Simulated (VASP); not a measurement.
# Fe: electron bands by spin

Fe in the cubic space group Im3̄m, with a = 2.857 Å. Calculated in VASP with the r²SCAN functional (11 × 11 × 11 k-points). The cell of 1 atom carries a moment of 2.61 μB. Zero is the Fermi level, the same for both spins.

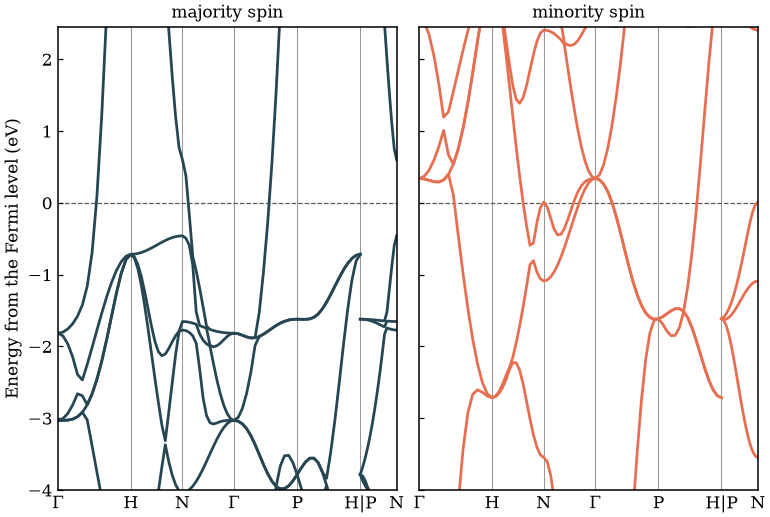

One majority band crosses the Fermi level. Two minority bands cross the Fermi level. The bands are those of this one magnetic state; whether another order of the moments lies lower isn't tested here.

Measured cost: 14 s on 4 MPI ranks of Intel Xeon 6975P-C (Granite Rapids), shared host (VASP, SCF and bands, r2SCAN, spin-polarised, Fe, 1 atom, k-mesh 11×11×11, cutoff 400 eV).
